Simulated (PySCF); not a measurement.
System: Sb, space group Pm-3m (No. 221).

The given structure:
```
CELL_PARAMETERS angstrom
3.16000 0.00000 0.00000
0.00000 3.16000 0.00000
0.00000 0.00000 3.16000
ATOMIC_POSITIONS crystal
Sb 0.00000 0.00000 0.00000
```

Calculation (PySCF 2.14.0): periodic DFT in Gaussian orbitals, no spin polarisation; energies at scaled volumes of the given cell, shape and fractions fixed, counted from the fit's minimum, third-order Birch-Murnaghan fit. Level: PBEsol.

- k mesh: 8×8×8
- occupations: Fermi–Dirac
- smearing width: 0.05 eV
- potentials: DZVP MOLOPT SR/GTH PBE
- density cutoff: 50 Ha
- program settings: basis Sb DZVP-MOLOPT-SR-GTH-q5

Describe the result: the energy against volume. The volume takes the values 29.66, 30.29, 30.92, 31.55, 32.19, 32.82, 33.45 Å³/atom.

A third-order Birch–Murnaghan fit gives V0 = 30.10 Å³/atom, B0 = 60.8 GPa and B′ = 4.7. The energy is 1.26 meV/atom at volume 29.66 Å³/atom and 57.66 meV/atom at 33.45 Å³/atom; the lowest computed point is at volume 30.29 Å³/atom (0.23 meV/atom).

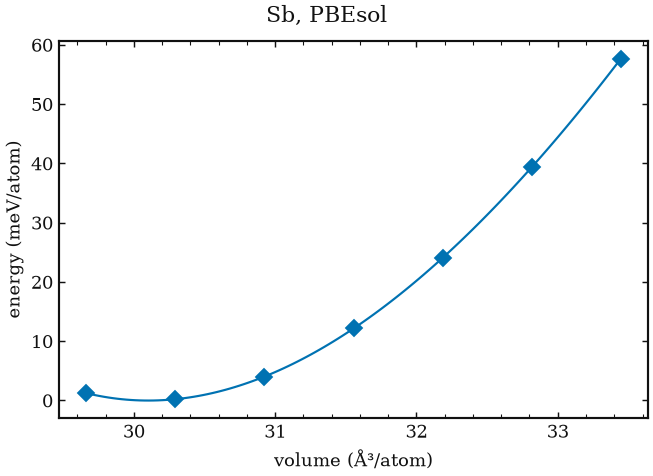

Timing: the PySCF run behind this took 9 min on 2 threads of Intel Xeon at 2.5 GHz (Skylake/Cascade Lake). The host was shared, so the time is rough.
